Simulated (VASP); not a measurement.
# Gallium: formation energy of a vacancy on the Ga site, part 2 of 3

Aim: the formation energy and local structure of a vacancy on the Ga site in Gallium. The start is a cell from a database of measured crystal structures.

VASP 6.6.1; LDA; plane waves and PAW (Ga).

So far. Step 2 (The host at zero pressure): The run ended after 12 ionic steps, 0.044 eV below its first step, once forces and stress met EDIFFG = -0.02. Step 3 (Relax the host again, on a new basis): The start already met the threshold, so nothing moved.

**4. The supercell without the defect**

System of this step: Gallium. Symmetry: Cmce, No. 64, orthorhombic system. Conventional cell: a = 4.400 Å, b = 7.508 Å, c = 4.494 Å, α = 90.00°, β = 90.00°, γ = 90.00°. Nearest to Ga lie 7 Ga at 2.45 to 2.72 Å.

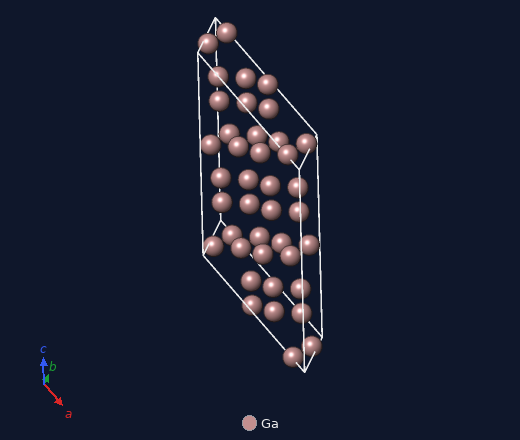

The cell of this step (gallium pink). Some periodic images of atoms are drawn too.

The same cell, mesh and cutoff without the defect give the energy to subtract and, in a gapped host, the band edges to count from, so that most errors cancel.

Contents of INCAR:

```
SYSTEM = Ga
PREC = Normal
ENCUT = 300
EDIFF = 1E-05
NELM = 120
ISMEAR = 1
SIGMA = 0.2
LREAL = Auto
ALGO = Fast
GGA = CA
NBANDS = 72
LORBIT = 11
LWAVE = .FALSE.
LCHARG = .FALSE.
KPAR = 4
LASPH = .TRUE.
```

Contents of POSCAR:

```
Ga
1.0
    0.0000000000      7.5075537556      4.4940684660
    0.0000000000     -7.5075537556      4.4940684660
    8.8005333268      0.0000000000     -8.9881369320
Ga
32
Direct
    0.5364040417      0.3806992549      0.2500000000
    0.0364040418      0.8806992550      0.2500000000
    0.0364040418      0.3806992549      0.5000000000
    0.5364040418      0.8806992550      0.5000000000
    0.5364040418      0.3806992549      0.7500000000
    0.0364040418      0.8806992550      0.7500000000
    0.0364040418      0.3806992549      0.0000000000
    0.5364040418      0.8806992550      0.0000000000
    0.8806992550      0.5364040418      0.2500000000
    0.3806992550      0.0364040418      0.2500000000
    0.3806992550      0.5364040418      0.5000000000
    0.8806992550      0.0364040417      0.5000000000
    0.8806992550      0.5364040418      0.7500000000
    0.3806992550      0.0364040418      0.7500000000
    0.3806992550      0.5364040418      0.0000000000
    0.8806992550      0.0364040417      0.0000000000
    0.4635959582      0.6193007450      0.2500000000
    0.9635959583      0.1193007451      0.2500000000
    0.9635959582      0.6193007450      0.5000000000
    0.4635959583      0.1193007451      0.5000000000
    0.4635959582      0.6193007450      0.7500000000
    0.9635959583      0.1193007451      0.7500000000
    0.9635959582      0.6193007450      0.0000000000
    0.4635959583      0.1193007451      0.0000000000
    0.1193007451      0.4635959582      0.2500000000
    0.6193007450      0.9635959582      0.2500000000
    0.6193007451      0.4635959582      0.5000000000
    0.1193007450      0.9635959582      0.5000000000
    0.1193007450      0.4635959582      0.7500000000
    0.6193007450      0.9635959582      0.7500000000
    0.6193007450      0.4635959582      0.0000000000
    0.1193007450      0.9635959582      0.0000000000
```

Contents of KPOINTS:

```
Automatic mesh
0
Gamma
6 6 6
0 0 0
```

PAW data sets: Ga (LDA family, release 64).

Launch:

```console
$ mpirun -np 4 vasp_std
```

What it wrote:

```text
[banner, memory and clock lines left out]
running    4 mpi-ranks, on    1 nodes
 distrk:  each k-point on    1 cores,    4 groups
 distr:  one band on    1 cores,    1 groups

 POSCAR found type information on POSCAR Ga
 POSCAR found :  1 types and      32 ions
 LDA part: xc-table for (Slater(with rela. corr.)+CA(PZ))
 , standard interpolation
 POSCAR, INCAR and KPOINTS ok, starting setup
 FFT: planning ... GRIDC
 FFT: planning ... GRID_SOFT
 FFT: planning ... GRID
 WAVECAR not read
 entering main loop
       N       E                     dE             d eps       ncg     rms          rms(c)
DAV:   1     0.191029860357E+03    0.19103E+03   -0.24027E+04  7488   0.693E+02
DAV:   2    -0.968695406977E+02   -0.28790E+03   -0.27048E+03  8816   0.126E+02
DAV:   3    -0.116952913569E+03   -0.20083E+02   -0.19408E+02  9336   0.319E+01
DAV:   4    -0.117302714625E+03   -0.34980E+00   -0.34618E+00  9088   0.418E+00
DAV:   5    -0.117308046565E+03   -0.53319E-02   -0.53222E-02  9016   0.413E-01    0.153E+01
RMM:   6    -0.116114437037E+03    0.11936E+01   -0.15564E-01  7558   0.152E+00    0.883E+00
RMM:   7    -0.115446766721E+03    0.66767E+00   -0.34773E-01  7955   0.219E+00    0.625E-01
RMM:   8    -0.115446514909E+03    0.25181E-03   -0.19975E-02  8555   0.388E-01    0.778E-02
RMM:   9    -0.115446738876E+03   -0.22397E-03   -0.29486E-03  9196   0.122E-01    0.321E-02
RMM:  10    -0.115446784483E+03   -0.45608E-04   -0.51334E-04  9208   0.475E-02    0.193E-02
RMM:  11    -0.115446789869E+03   -0.53856E-05   -0.94240E-05  8304   0.196E-02
   1 F= -.11544679E+03 E0= -.11545107E+03  d E =0.128291E-01
```

Elapsed: 1.9 min, on 4 MPI ranks of AMD EPYC 9R45, shared host; peak memory 2.4 GiB; 7.8 min of CPU time.

Parts of OUTCAR (step 4):

```text
  LATTYP: Found a base centered orthorhombic cell.
 ALAT       =     8.9881369320
 B/A-ratio  =     1.6705472585
 C/A-ratio  =     0.9791276427

 Found     52 irreducible k-points:

   k-points           NKPTS =     52   k-points in BZ     NKDIM =     52   number of bands    NBANDS=     72

   dimension x,y,z NGX =    40 NGY =   40 NGZ =   54
   dimension x,y,z NGXF=    80 NGYF=   80 NGZF=  108

   ENCUT  =  300.0 eV  22.05 Ry    4.70 a.u.  12.36 12.36 17.77*2*pi/ulx,y,z

   NELECT =      96.0000    total number of electrons

 E-fermi :   2.7855

 k-point     1 :       0.0000    0.0000    0.0000
  band No.  band energies     occupation
    ...
     48       2.6098      2.01495
     49       2.6098      2.01495
     50       2.6098      2.01495
     51       2.7950      0.91997
     52       2.7950      0.91983
     53       2.9025      0.17372
     54       2.9025      0.17363
     55       3.3467     -0.00053
     56       3.3467     -0.00053
     57       3.3467     -0.00053
    ...

 k-point     2 :       0.1667    0.0000   -0.0000
  band No.  band energies     occupation
    ...
     44       1.8858      2.00000
     45       2.2020      2.00029
     46       2.2565      2.00118
     47       2.4606      2.04385
     48       2.5528      2.06967
     49       2.8846      0.26491
     50       2.9874     -0.05219
     51       3.0906     -0.05302
     52       3.2145     -0.00973
     53       3.2402     -0.00600
    ...

  Total        2.4101365      1.4085302     -2.6604532      0.0000000      0.0000000      0.0000000
  in kB        6.5024212      3.8001403     -7.1777624      0.0000000      0.0000000      0.0000000
  external PRESSURE =       1.0415997 kB  Pullay stress =       0.0000000 kB

  energy-cutoff  :      300.00
  volume of cell :      593.85
      direct lattice vectors                 reciprocal lattice vectors
     0.000000000  7.507553756  4.494068466     0.113629477  0.066599590  0.111257762
     0.000000000 -7.507553756  4.494068466     0.113629477 -0.066599590  0.111257762
     8.800533327  0.000000000 -8.988136932     0.113629477  0.000000000  0.000000000

 POSITION                                       TOTAL-FORCE (eV/Angst)
 -----------------------------------------------------------------------------------
      2.20013      1.16896      1.87449         0.000000      0.015249     -0.010979
      2.20013     -6.33859      1.87449         0.000000      0.015249     -0.010979
      4.40027     -2.58481     -2.61958        -0.000000      0.015249     -0.010979
      4.40027     -2.58481      1.87449         0.000000      0.015249     -0.010979
      6.60040      1.16896     -2.61958         0.000000      0.015249     -0.010979
      6.60040     -6.33859     -2.61958        -0.000000      0.015249     -0.010979
      0.00000     -2.58481      1.87449         0.000000      0.015249     -0.010979
      0.00000     -2.58481      6.36856         0.000000      0.015249     -0.010979
      2.20013      2.58481      4.12153         0.000000     -0.015249     -0.010979
      2.20013      2.58481     -0.37254        -0.000000     -0.015249     -0.010979
      4.40027     -1.16896     -0.37254         0.000000     -0.015249     -0.010979
      4.40027      6.33859     -0.37254        -0.000000     -0.015249     -0.010979
      6.60040      2.58481     -0.37254        -0.000000     -0.015249     -0.010979
      6.60040      2.58481     -4.86661         0.000000     -0.015249     -0.010979
      0.00000     -1.16896      4.12153        -0.000000     -0.015249     -0.010979
      0.00000      6.33859      4.12153        -0.000000     -0.015249     -0.010979
      2.20013     -1.16896      2.61958        -0.000000     -0.015249      0.010979
      2.20013      6.33859      2.61958        -0.000000     -0.015249      0.010979
      4.40027      2.58481      2.61958        -0.000000     -0.015249      0.010979
      4.40027      2.58481     -1.87449         0.000000     -0.015249      0.010979
      6.60040     -1.16896     -1.87449         0.000000     -0.015249      0.010979
      6.60040      6.33859     -1.87449         0.000000     -0.015249      0.010979
      0.00000      2.58481      7.11365         0.000000     -0.015249      0.010979
      0.00000      2.58481      2.61958        -0.000000     -0.015249      0.010979
      2.20013     -2.58481      0.37254        -0.000000      0.015249      0.010979
      2.20013     -2.58481      4.86661        -0.000000      0.015249      0.010979
      4.40027      1.16896      0.37254         0.000000      0.015249      0.010979
      4.40027     -6.33859      0.37254         0.000000      0.015249      0.010979
      6.60040     -2.58481     -4.12153         0.000000      0.015249      0.010979
      6.60040     -2.58481      0.37254        -0.000000      0.015249      0.010979
      0.00000      1.16896      4.86661         0.000000      0.015249      0.010979
      0.00000     -6.33859      4.86661        -0.000000      0.015249      0.010979
 -----------------------------------------------------------------------------------
    total drift:                                0.000000      0.000000     -0.000000

  FREE ENERGIE OF THE ION-ELECTRON SYSTEM (eV)
  ---------------------------------------------------
  free  energy   TOTEN  =      -115.4467898687 eV

  energy  without entropy=     -115.4596189717  energy(sigma->0) =     -115.45106624

 total charge
# of ion       s       p       d       tot
------------------------------------------
    1        1.175   1.130   0.092   2.396
    2        1.175   1.130   0.092   2.396
    3        1.175   1.130   0.092   2.396
    4        1.175   1.130   0.092   2.396
    5        1.175   1.130   0.092   2.396
    6        1.175   1.130   0.092   2.396
    7        1.175   1.130   0.092   2.396
    8        1.175   1.130   0.092   2.396
    9        1.175   1.130   0.092   2.396
   10        1.175   1.130   0.092   2.396
   11        1.175   1.130   0.092   2.396
   12        1.175   1.130   0.092   2.396
   13        1.175   1.130   0.092   2.396
   14        1.175   1.130   0.092   2.396
   15        1.175   1.130   0.092   2.396
   16        1.175   1.130   0.092   2.396
   17        1.175   1.130   0.092   2.396
   18        1.175   1.130   0.092   2.396
   19        1.175   1.130   0.092   2.396
   20        1.175   1.130   0.092   2.396
   21        1.175   1.130   0.092   2.396
   22        1.175   1.130   0.092   2.396
   23        1.175   1.130   0.092   2.396
   24        1.175   1.130   0.092   2.396
   25        1.175   1.130   0.092   2.396
   26        1.175   1.130   0.092   2.396
   27        1.175   1.130   0.092   2.396
   28        1.175   1.130   0.092   2.396
   29        1.175   1.130   0.092   2.396
   30        1.175   1.130   0.092   2.396
   31        1.175   1.130   0.092   2.396
   32        1.175   1.130   0.092   2.396
--------------------------------------------------
tot         37.586  36.145   2.939  76.670

[... 2 parts as in an earlier step ...]

[... 7 further parts left out ...]
```

Numbers from this step:

```yaml
electrons: 96
free_energy_toten: -115.4468 eV
energy_at_zero_smearing: -115.4511 eV
fermi_energy: 2.785 eV
```

The host is treated as a metal, as its relaxation found a gap under 0.3 eV or none, and only the neutral defect is run.

(Part 2 of 3 ends here.)

[Lines on the potential files, build, host, timing and source positions are cut from VASP's logs without a mark.]

[Logs are printed without paths, hosts, clocks, repeated set-up lines and the standing remarks that a program may print on its own settings, such as how far it seeks lower states.]

[Hosts, paths, dates, database ids (printed as entryN), source tags and the programs' standing remarks are cut or masked in the printed files.]

[Runs that stopped without an error message from VASP are left out.]

[In band tables of VASP the shares of atoms and orbitals are scaled to a sum of 1 inside the atoms' spheres.]
